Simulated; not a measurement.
# Which magnetic order has the lowest energy in Gd?

Gadolinium (Gd), hexagonal, space group P6₃/mmc (No. 194); a = 3.636 Å and c = 5.783 Å. Several collinear patterns were run to self-consistency, and a Heisenberg model was made from the exchange couplings of one of them. Level: PBEsol+U, with U = 6 eV on Gd f.

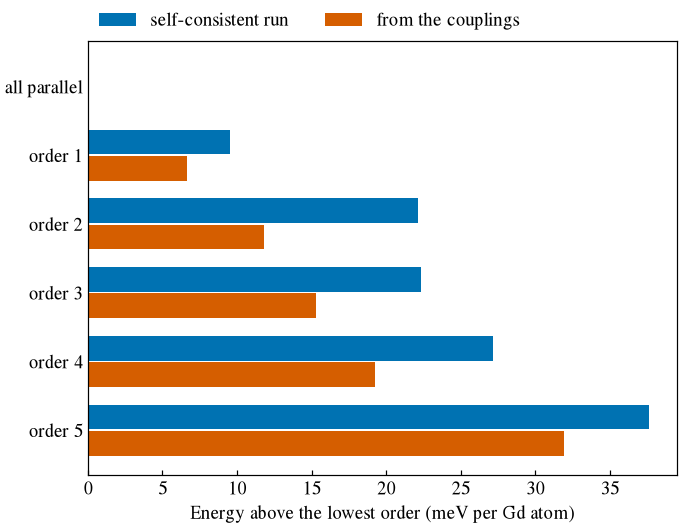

The table tells how many Gd neighbours at a given distance are antiparallel, for the strongest couplings that tell these orders apart (J in meV). Turning one neighbour from parallel to antiparallel adds 2J to the energy per atom. Other couplings, not listed, change the energies by up to 5.08 meV.

| order | of 6 at 3.57 Å (J = 1.33) | of 6 at 3.64 Å (J = 1.56) | of 6 at 5.10 Å (J = −0.83) | of 2 at 5.78 Å (J = −0.67) | of 12 at 8.10 Å (J = 0.24) | self-consistent (meV) | from couplings (meV) |
| --- | --- | --- | --- | --- | --- | --- | --- |
| all parallel | 0 | 0 | 0 | 0 | 0 | 0.00 | 0.00 |
| order 1 | 3 | 0 | 3 | 2 | 6 | 9.54 | 6.65 |
| order 2 | 2 | 4 | 6 | 0 | 4 | 22.2 | 11.8 |
| order 3 | 6 | 0 | 6 | 0 | 12 | 22.3 | 15.3 |
| order 4 | 3 | 4 | 3 | 2 | 6 | 27.1 | 19.2 |
| order 5 | 4 | 4 | 0 | 0 | 8 | 37.6 | 31.9 |

Of the six collinear orders, the one with all moments parallel is lowest. Order 5 costs the most, 37.6 meV. Other patterns weren't tried. A model of fixed couplings doesn't carry over well here: taken from small rotations in the lowest state, they are off by up to 10.3 meV. The measured Curie temperature is about 293 K (arXiv:2107.11370).

Unless a measurement is named, the values are calculated.

Wall times of the underlying runs (PBEsol+U, spin-polarised, Gd, cutoff 420 eV), all on 4 threads of Arm Neoverse V2, shared host:

| run | atoms | k-mesh | runs | wall time |
| --- | --- | --- | --- | --- |
| SCF | 2 | 12×12×8 | 2 | 11 to 20 s each |
| SCF | 4 | 12×12×4 | 1 | 23 s |
| SCF | 4 | 12×6×8 | 2 | 70 to 80 s each |
| SCF | 4 | 14×7×14 | 1 | 2 min |
| SCF, exchange couplings and bands, from a saved state | 2 | 12×12×8 | 1 | 27 min |

Each time is that of one step. Some steps read the files of earlier runs, which need not all be listed here.
